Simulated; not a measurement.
# Run report: CH$_{4}$Cl$_{2}$Ge, geometry relaxation (part 1 of 2)

System: CH$_{4}$Cl$_{2}$Ge.
Method: RKS PBE0-D4/def2-TZVP.

The geometry is a transition state displaced along its imaginary mode. The reaction was set up to form Ge1–H4 and Ge1–C5 and to break H4–C5 (atoms counted from 1 in the order of the input); sticks are drawn by distance alone. Figures and captions count atoms from 1; the log counts them from 0 in places.

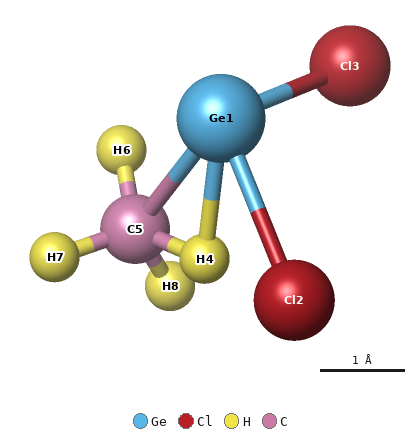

Fig. 1: The starting structure (ball-and-stick view, seen at a tilt; atoms are numbered from 1 in the order of the input). Sticks mark near contacts. Bond lengths as drawn: Cl–Ge 2.20 to 2.41 Å, C–Ge 2.27 Å, C–H 1.09 to 1.20 Å and Ge–H 1.85 Å.

Input file:
```yaml
crystal:
  periodic: [false, false, false]
  atoms:
    - {symbol: Ge, position_ang: [0.925205, -1.245011, 0.188351]}
    - {symbol: Cl, position_ang: [-1.160203, -1.428441, 1.375147]}
    - {symbol: Cl, position_ang: [0.201611, -1.776799, -1.823945]}
    - {symbol: H, position_ang: [-0.465002, -0.080617, 0.528906]}
    - {symbol: C, position_ang: [0.095924, 0.858327, 0.043357]}
    - {symbol: H, position_ang: [0.796298, 0.976005, -0.818797]}
    - {symbol: H, position_ang: [0.465769, 1.473127, 0.861710]}
    - {symbol: H, position_ang: [-0.859602, 1.223409, -0.354830]}
basis:
  gaussian: {orbitals: def2-TZVP}
hamiltonian: {xc: pbe0, dispersion: d4}
relax: {f_tol: 0.005, max_steps: 200}
```

Run on 4 threads of Arm Neoverse V1, 23 GiB of memory available, shared host.

Command:
```bash
dft run in.yaml --threads 4 --pin off --events-out ev --progress --plain --max-ram 9574MiB
```

What the program printed:
```
Functional definition: PBE0
  name "PBE0"
  cite "Adamo & Barone, J. Chem. Phys. 110, 6158 (1999) doi:10.1063/1.478522"
  cite "Perdew, Burke & Ernzerhof, Phys. Rev. Lett. 77, 3865 (1996) doi:10.1103/PhysRevLett.77.3865"
  parent pbe
  parameter a = 0.25
  parameter kappa = 0.804
  parameter beta = 0.06672455060314922
  exchange = (1 - a)*pbe_x(kappa = kappa, mu = beta*pi^2/3) + a*exact_x
  correlation = pbe_c(beta = beta)
1293 factors; their error is unknown
mean field evaluation 1: about -82645.5693 eV, gradient 5.0e1 eV
mean field evaluation 2: about -82642.1458 eV, gradient 6.0e1 eV
mean field evaluation 4: about -82650.9746 eV, gradient 2.6e0 eV
mean field evaluation 8: about -82650.9846 eV, gradient 3.9e-2 eV
mean field evaluation 16: about -82651.3232 eV, gradient 2.0e-4 eV
mean field -82651.32318968 eV, -3037.3801041419 hartree, gradient 1.9e-5 eV, S^2 0.000000; 0 other end points of the search recorded, 0 dependent functions left out
the calculation of the forces begins
reference -82651.32321728 eV, -3037.3801051559 hartree; 38, 38 occupied and 139, 139 virtual orbitals, 1293 factors
relax step   1: F+E_penalty+E_count = -82651.50885478 eV  Δ(F+E_penalty+E_count) = +0.000e0 eV  max|allowed force component| = 1.173e0 eV/Å  Δτ_max = 0.0000 Å  (28 SCF iters, accepted)
these checks for a lower state are left out or cut short: starts, cluster_reference, orbital_swaps, neighbouring_geometries, increment
1293 factors; their error is unknown
mean field -82651.70440294 eV, -3037.3941134706 hartree, gradient 7.4e-6 eV, S^2 0.000000; 0 other end points of the search recorded, 0 dependent functions left out
[... from here on the field's lines of each further geometry are left out, up to the last ...]
relax step   2: F+E_penalty+E_count = -82651.88779101 eV  Δ(F+E_penalty+E_count) = -3.789e-1 eV  max|allowed force component| = 1.464e0 eV/Å  Δτ_max = 0.1694 Å  (30 SCF iters, accepted)
relax step   3: F+E_penalty+E_count = -82652.37676187 eV  Δ(F+E_penalty+E_count) = -4.890e-1 eV  max|allowed force component| = 1.211e0 eV/Å  Δτ_max = 0.1992 Å  (36 SCF iters, accepted)
relax step   4: F+E_penalty+E_count = -82652.66382401 eV  Δ(F+E_penalty+E_count) = -2.871e-1 eV  max|allowed force component| = 7.695e-1 eV/Å  Δτ_max = 0.1951 Å  (34 SCF iters, accepted)
relax step   5: F+E_penalty+E_count = -82652.81034956 eV  Δ(F+E_penalty+E_count) = -1.465e-1 eV  max|allowed force component| = 5.119e-1 eV/Å  Δτ_max = 0.1962 Å  (30 SCF iters, accepted)
relax step   6: F+E_penalty+E_count = -82652.85780239 eV  Δ(F+E_penalty+E_count) = -4.745e-2 eV  max|allowed force component| = 6.639e-2 eV/Å  Δτ_max = 0.2000 Å  (29 SCF iters, accepted)
relax step   7: F+E_penalty+E_count = -82652.86356433 eV  Δ(F+E_penalty+E_count) = -5.762e-3 eV  max|allowed force component| = 9.194e-2 eV/Å  Δτ_max = 0.0595 Å  (30 SCF iters, accepted)
relax step   8: F+E_penalty+E_count = -82652.86522984 eV  Δ(F+E_penalty+E_count) = -1.666e-3 eV  max|allowed force component| = 1.314e-1 eV/Å  Δτ_max = 0.0685 Å  (29 SCF iters, accepted)
relax step   9: F+E_penalty+E_count = -82652.86861905 eV  Δ(F+E_penalty+E_count) = -3.389e-3 eV  max|allowed force component| = 1.885e-2 eV/Å  Δτ_max = 0.0462 Å  (30 SCF iters, accepted)
relax step  10: F+E_penalty+E_count = -82652.87020337 eV  Δ(F+E_penalty+E_count) = -1.584e-3 eV  max|allowed force component| = 1.079e-2 eV/Å  Δτ_max = 0.0645 Å  (30 SCF iters, accepted)
relax step  11: F+E_penalty+E_count = -82652.85666085 eV  Δ(F+E_penalty+E_count) = +1.354e-2 eV  max|allowed force component| = 5.647e-1 eV/Å  Δτ_max = 0.1964 Å  (30 SCF iters, rejected (line search))
relax step  12: F+E_penalty+E_count = -82652.87210322 eV  Δ(F+E_penalty+E_count) = -1.900e-3 eV  max|allowed force component| = 8.386e-3 eV/Å  Δτ_max = 0.0806 Å  (30 SCF iters, accepted)
relax step  13: F+E_penalty+E_count = -82652.87286162 eV  Δ(F+E_penalty+E_count) = -7.584e-4 eV  max|allowed force component| = 1.710e-1 eV/Å  Δτ_max = 0.0976 Å  (30 SCF iters, accepted)
relax step  14: F+E_penalty+E_count = -82652.87476549 eV  Δ(F+E_penalty+E_count) = -1.904e-3 eV  max|allowed force component| = 6.353e-2 eV/Å  Δτ_max = 0.0396 Å  (30 SCF iters, accepted)
relax step  15: F+E_penalty+E_count = -82652.87118762 eV  Δ(F+E_penalty+E_count) = +3.578e-3 eV  max|allowed force component| = 1.200e-1 eV/Å  Δτ_max = 0.1320 Å  (29 SCF iters, rejected (line search))
relax step  16: F+E_penalty+E_count = -82652.87624168 eV  Δ(F+E_penalty+E_count) = -1.476e-3 eV  max|allowed force component| = 3.068e-2 eV/Å  Δτ_max = 0.0658 Å  (30 SCF iters, accepted)
relax step  17: F+E_penalty+E_count = -82652.87693294 eV  Δ(F+E_penalty+E_count) = -6.913e-4 eV  max|allowed force component| = 9.806e-2 eV/Å  Δτ_max = 0.0873 Å  (29 SCF iters, accepted)
relax step  18: F+E_penalty+E_count = -82652.87746922 eV  Δ(F+E_penalty+E_count) = -5.363e-4 eV  max|allowed force component| = 4.949e-2 eV/Å  Δτ_max = 0.0153 Å  (29 SCF iters, accepted)
relax step  19: F+E_penalty+E_count = -82652.87788744 eV  Δ(F+E_penalty+E_count) = -4.182e-4 eV  max|allowed force component| = 2.181e-2 eV/Å  Δτ_max = 0.0382 Å  (28 SCF iters, accepted)
relax step  20: F+E_penalty+E_count = -82652.87810919 eV  Δ(F+E_penalty+E_count) = -2.217e-4 eV  max|allowed force component| = 1.945e-2 eV/Å  Δτ_max = 0.0421 Å  (29 SCF iters, accepted)
relax step  21: F+E_penalty+E_count = -82652.87817801 eV  Δ(F+E_penalty+E_count) = -6.882e-5 eV  max|allowed force component| = 3.197e-2 eV/Å  Δτ_max = 0.0350 Å  (29 SCF iters, accepted)
relax step  22: F+E_penalty+E_count = -82652.87821254 eV  Δ(F+E_penalty+E_count) = -3.453e-5 eV  max|allowed force component| = 2.712e-2 eV/Å  Δτ_max = 0.0291 Å  (30 SCF iters, accepted)
relax step  23: F+E_penalty+E_count = -82652.87829944 eV  Δ(F+E_penalty+E_count) = -8.690e-5 eV  max|allowed force component| = 1.017e-2 eV/Å  Δτ_max = 0.0076 Å  (31 SCF iters, accepted)
relax step  24: F+E_penalty+E_count = -82652.87834412 eV  Δ(F+E_penalty+E_count) = -4.468e-5 eV  max|allowed force component| = 3.158e-3 eV/Å  Δτ_max = 0.0104 Å  (29 SCF iters, accepted)
relax step  25: F+E_penalty+E_count = -82652.87842002 eV  Δ(F+E_penalty+E_count) = -7.590e-5 eV  max|allowed force component| = 1.983e-2 eV/Å  Δτ_max = 0.0259 Å  (29 SCF iters, accepted)
relax step  26: F+E_penalty+E_count = -82652.87830547 eV  Δ(F+E_penalty+E_count) = +1.146e-4 eV  max|allowed force component| = 9.982e-2 eV/Å  Δτ_max = 0.0619 Å  (29 SCF iters, rejected (line search))
relax step  27: F+E_penalty+E_count = -82652.87849956 eV  Δ(F+E_penalty+E_count) = -7.954e-5 eV  max|allowed force component| = 3.569e-2 eV/Å  Δτ_max = 0.0302 Å  (29 SCF iters, accepted)
relax step  28: F+E_penalty+E_count = -82652.87852281 eV  Δ(F+E_penalty+E_count) = -2.324e-5 eV  max|allowed force component| = 4.621e-2 eV/Å  Δτ_max = 0.0224 Å  (29 SCF iters, accepted)
relax step  29: F+E_penalty+E_count = -82652.87858312 eV  Δ(F+E_penalty+E_count) = -6.031e-5 eV  max|allowed force component| = 2.667e-2 eV/Å  Δτ_max = 0.0068 Å  (30 SCF iters, accepted)
relax step  30: F+E_penalty+E_count = -82652.87834668 eV  Δ(F+E_penalty+E_count) = +2.364e-4 eV  max|allowed force component| = 4.243e-2 eV/Å  Δτ_max = 0.0566 Å  (29 SCF iters, rejected (line search))
relax step  31: F+E_penalty+E_count = -82652.87867806 eV  Δ(F+E_penalty+E_count) = -9.494e-5 eV  max|allowed force component| = 6.832e-3 eV/Å  Δτ_max = 0.0276 Å  (30 SCF iters, accepted)
relax step  32: F+E_penalty+E_count = -82652.87872423 eV  Δ(F+E_penalty+E_count) = -4.617e-5 eV  max|allowed force component| = 2.165e-2 eV/Å  Δτ_max = 0.0406 Å  (29 SCF iters, accepted)
relax step  33: F+E_penalty+E_count = -82652.87875501 eV  Δ(F+E_penalty+E_count) = -3.079e-5 eV  max|allowed force component| = 8.099e-3 eV/Å  Δτ_max = 0.0066 Å  (30 SCF iters, accepted)
relax step  34: F+E_penalty+E_count = -82652.87878051 eV  Δ(F+E_penalty+E_count) = -2.549e-5 eV  max|allowed force component| = 4.720e-3 eV/Å  Δτ_max = 0.0182 Å  (29 SCF iters, accepted)
relax step  35: F+E_penalty+E_count = -82652.87879877 eV  Δ(F+E_penalty+E_count) = -1.827e-5 eV  max|allowed force component| = 7.694e-3 eV/Å  Δτ_max = 0.0226 Å  (29 SCF iters, accepted)
relax step  36: F+E_penalty+E_count = -82652.87880590 eV  Δ(F+E_penalty+E_count) = -7.122e-6 eV  max|allowed force component| = 3.689e-3 eV/Å  Δτ_max = 0.0080 Å  (30 SCF iters, accepted)
relax step  37: F+E_penalty+E_count = -82652.87879789 eV  Δ(F+E_penalty+E_count) = +8.007e-6 eV  max|allowed force component| = 6.623e-3 eV/Å  Δτ_max = 0.0158 Å  (29 SCF iters, rejected (line search))
the calculation of the forces begins
reference -82652.71641396 eV, -3037.4313041895 hartree; 38, 38 occupied and 139, 139 virtual orbitals, 1293 factors
relax step  38: F+E_penalty+E_count = -82652.87880964 eV  Δ(F+E_penalty+E_count) = -3.747e-6 eV  max|allowed force component| = 2.845e-3 eV/Å  Δτ_max = 0.0078 Å  (30 SCF iters, accepted)
1293 factors; their error is unknown
mean field evaluation 288: about -82652.3763 eV, gradient 2.6e-1 eV
```

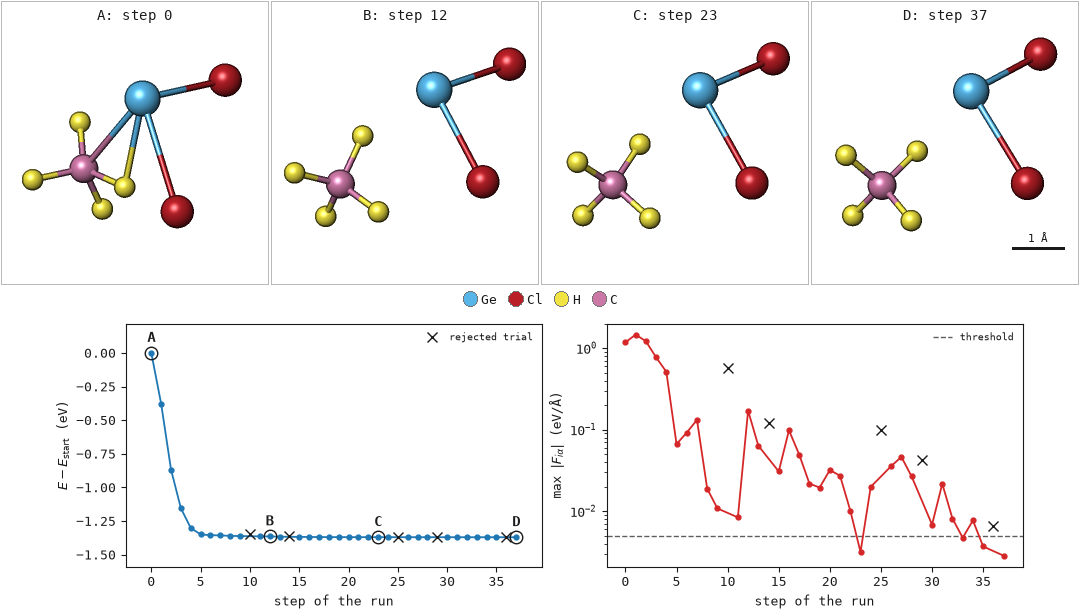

Fig. 2: Frames of the relaxation (ball-and-stick view, seen at a tilt) above the curves, on which the letters mark them (the first geometry is step 0 here and step 1 in the log).

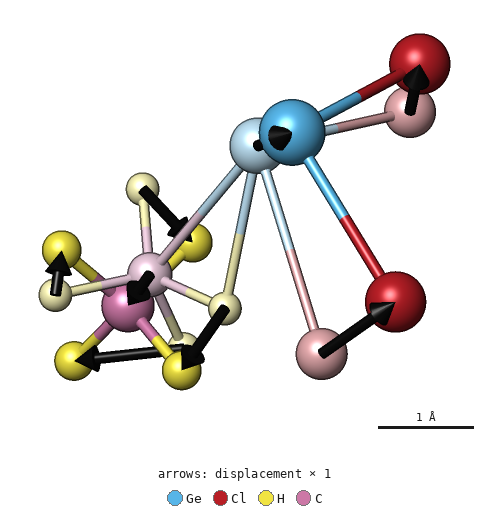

Fig. 3: Start (faint) and end (solid) with the displacements as black arrows, at true length (ball-and-stick view, seen at a tilt). The two geometries are laid on each other by the best rigid fit. H8 moves most after the best rigid fit: 1.21 Å. By element the largest moves are H 1.21 Å, Cl 1.05 Å, Ge 0.67 Å, C 0.51 Å. Among the contacts that change: Ge1–H4 1.845 → 3.210 Å, Ge1–C5 2.266 → 3.388 Å, Ge1–Cl2 2.406 → 2.185 Å, H4–C5 1.197 → 1.090 Å. Bonds break: Ge1–C5 (2.27 → 3.39 Å). Among the angles that change: H4–C5–H6 133.6° → 109.9°, H4–C5–H8 90.0° → 109.0°, H6–C5–H8 103.3° → 109.0°. After 37 geometry steps the energy has fallen by 1.370 eV. The largest force component goes from 1.2 to 0.0028 eV/Å. The line search rejected the trial steps at points 10, 14, 25, 29, 36 (counted from 0) and went back. (Atoms are counted from 1 in the order of the input.)

```
mean field -82652.71638375 eV, -3037.4313030795 hartree, gradient 2.6e-5 eV, S^2 0.000000; 1 other end points of the search recorded, 0 dependent functions left out
the calculation of the forces begins
reference -82652.71641396 eV, -3037.4313041895 hartree; 38, 38 occupied and 139, 139 virtual orbitals, 1293 factors
Total energy: -82652.87883985 eV, -3037.4372732310 hartree
Atom 0 at     0.953246    -1.863711     0.466508 Å, force     0.001576     0.000672     0.000979 eV/Å
Atom 1 at    -1.008187    -2.432756     1.244495 Å, force    -0.000440    -0.000393    -0.001060 eV/Å
Atom 2 at     0.658690    -2.305436    -1.653458 Å, force    -0.001096    -0.000357     0.000178 eV/Å
Atom 3 at    -0.879199     0.770886     0.550949 Å, force    -0.002377    -0.001412     0.001544 eV/Å
Atom 4 at    -0.119101     1.314503    -0.010849 Å, force    -0.000023     0.002471    -0.000090 eV/Å
Atom 5 at     0.028121     0.847065    -0.984877 Å, force     0.000171    -0.001082    -0.002845 eV/Å
Atom 6 at     0.819999     1.328015     0.544666 Å, force     0.001823     0.000431     0.001061 eV/Å
Atom 7 at    -0.453569     2.341433    -0.157534 Å, force     0.000366    -0.000330     0.000233 eV/Å
Dipole moment:     0.310458     0.234208     0.188819 e Å
```

Trajectory as extended XYZ (Å, eV, eV/Å), 38 frames, from step=1 to step=38:
```
8
Properties=species:S:1:pos:R:3:forces:R:3 step=1 energy=-82651.50885
Ge    0.9252   -1.2450    0.1884   -0.0298  -0.7845   0.2356
Cl   -1.1602   -1.4284    1.3751   -0.0223  -1.1398   0.3673
Cl    0.2016   -1.7768   -1.8239    0.0017  -0.0297   0.0224
H    -0.4650   -0.0806    0.5289    0.4503   1.1726  -0.6175
C     0.0959    0.8583    0.0434    0.1687   0.9365  -0.7123
H     0.7963    0.9760   -0.8188   -0.4608  -0.4618   0.5715
H     0.4658    1.4731    0.8617   -0.1442   0.0402   0.0680
H    -0.8596    1.2234   -0.3548    0.0365   0.2665   0.0649
8
Properties=species:S:1:pos:R:3:forces:R:3 step=2 energy=-82651.88779
Ge    0.9036   -1.2940    0.2038   -0.2064  -0.7613   0.3120
Cl   -1.1199   -1.5929    1.3776    0.2585  -0.7345   0.0969
Cl    0.1934   -1.8327   -1.8106    0.0129   0.0051   0.0260
H    -0.4824   -0.0164    0.5174    0.8848   1.4639  -0.8837
C     0.0823    0.9194    0.0337   -0.8273   0.2631   0.0925
H     0.8019    0.9398   -0.8023   -0.2857  -0.3937   0.3160
H     0.4647    1.5236    0.8549   -0.0308   0.0007   0.0146
H    -0.8437    1.3532   -0.3746    0.1939   0.1565   0.0256
8
Properties=species:S:1:pos:R:3:forces:R:3 step=3 energy=-82652.37676
Ge    0.8619   -1.3988    0.2477    0.1823  -0.6193   0.1195
Cl   -1.0452   -1.7774    1.3701   -0.0342  -0.5533   0.1768
Cl    0.1845   -1.8799   -1.7902   -0.0116  -0.0281  -0.0180
H    -0.4699    0.0866    0.4744    0.6548   1.2107  -0.6849
C     0.0519    1.0027    0.0227   -0.9233   0.0242   0.2422
H     0.7941    0.8884   -0.7785   -0.2648  -0.1425   0.2353
H     0.4590    1.5776    0.8534    0.0413   0.0415  -0.0674
H    -0.8362    1.5008   -0.3998    0.3553   0.0667  -0.0034
8
Properties=species:S:1:pos:R:3:forces:R:3 step=4 energy=-82652.66382
Ge    0.8587   -1.5508    0.2859   -0.0324  -0.3726  -0.1042
Cl   -1.0136   -1.9685    1.3930    0.0768  -0.2272  -0.0058
Cl    0.1847   -1.9321   -1.7857    0.0478  -0.0240   0.2000
H    -0.4412    0.2198    0.4170   -0.5182  -0.7695   0.3742
C     0.0151    1.0935    0.0155    0.5286   0.7552  -0.2613
H     0.7613    0.8712   -0.7537   -0.1397   0.1696   0.0773
H     0.4557    1.6380    0.8471    0.0659   0.1633  -0.0749
H    -0.8208    1.6290   -0.4192   -0.0288   0.3051  -0.2053
8
Properties=species:S:1:pos:R:3:forces:R:3 step=5 energy=-82652.81035
Ge    0.8765   -1.7374    0.2824    0.1168  -0.0436   0.1287
Cl   -0.9777   -2.1604    1.3728   -0.0499  -0.1213   0.0676
Cl    0.1953   -2.1120   -1.7512   -0.0415  -0.0472  -0.1642
H    -0.5232    0.3156    0.4131    0.2760   0.2245  -0.1831
C     0.0048    1.2003    0.0168   -0.5119  -0.0772   0.1095
H     0.7346    0.9640   -0.7577   -0.0225  -0.0874   0.0455
H     0.4787    1.7182    0.8486    0.0217   0.0747  -0.0468
H    -0.7890    1.8116   -0.4250    0.2113   0.0775   0.0428
8
Properties=species:S:1:pos:R:3:forces:R:3 step=6 energy=-82652.85780
Ge    0.8991   -1.8447    0.2855   -0.0664  -0.0562  -0.0280
Cl   -0.9600   -2.3322    1.3405    0.0461  -0.0219   0.0024
Cl    0.2361   -2.1704   -1.7756    0.0323  -0.0049   0.0326
H    -0.5923    0.4692    0.5210   -0.0234   0.0397  -0.0300
C    -0.0295    1.2669    0.0309    0.0039   0.0015   0.0647
H     0.6575    0.8632   -0.7145   -0.0008   0.0170  -0.0084
H     0.5275    1.8240    0.7834    0.0131   0.0110  -0.0225
H    -0.7384    1.9239   -0.4712   -0.0048   0.0138  -0.0107
8
Properties=species:S:1:pos:R:3:forces:R:3 step=7 energy=-82652.86356
Ge    0.8927   -1.8907    0.2850    0.0919   0.0082   0.0343
Cl   -0.9483   -2.3895    1.3517   -0.0451  -0.0319  -0.0048
Cl    0.2557   -2.2030   -1.7799   -0.0365  -0.0239  -0.0256
H    -0.6204    0.5120    0.5204   -0.0091   0.0223  -0.0003
C    -0.0352    1.2935    0.0320    0.0024   0.0138  -0.0134
H     0.6373    0.8687   -0.7153   -0.0057   0.0061   0.0027
H     0.5423    1.8380    0.7781   -0.0020  -0.0037   0.0004
H    -0.7241    1.9710   -0.4721    0.0041   0.0090   0.0069
8
Properties=species:S:1:pos:R:3:forces:R:3 step=8 energy=-82652.86523
Ge    0.9109   -1.9518    0.2889   -0.1023  -0.0215   0.1299
Cl   -0.9492   -2.4579    1.3479    0.1314   0.0297  -0.0900
Cl    0.2728   -2.2497   -1.7745   -0.0248  -0.0179  -0.0402
H    -0.6527    0.5623    0.5262    0.0361   0.0743  -0.0053
C    -0.0452    1.3260    0.0344    0.0523   0.0613   0.0231
H     0.6028    0.8820   -0.7203    0.0417  -0.0697  -0.0343
H     0.5654    1.8581    0.7662   -0.0687  -0.0756  -0.0017
H    -0.7048    2.0309   -0.4690   -0.0658   0.0194   0.0185
8
Properties=species:S:1:pos:R:3:forces:R:3 step=9 energy=-82652.86862
Ge    0.9215   -1.9664    0.2965    0.0039   0.0102   0.0083
Cl   -0.9315   -2.4677    1.3415   -0.0057  -0.0055   0.0115
Cl    0.2778   -2.2786   -1.7666    0.0030  -0.0069  -0.0189
H    -0.6805    0.5898    0.5095    0.0004   0.0059  -0.0066
C    -0.0495    1.3394    0.0288   -0.0049  -0.0072   0.0073
H     0.5837    0.8795   -0.7315   -0.0009  -0.0013  -0.0029
H     0.5711    1.8305    0.7775    0.0011  -0.0036  -0.0038
H    -0.6925    2.0735   -0.4559    0.0030   0.0082   0.0050
```
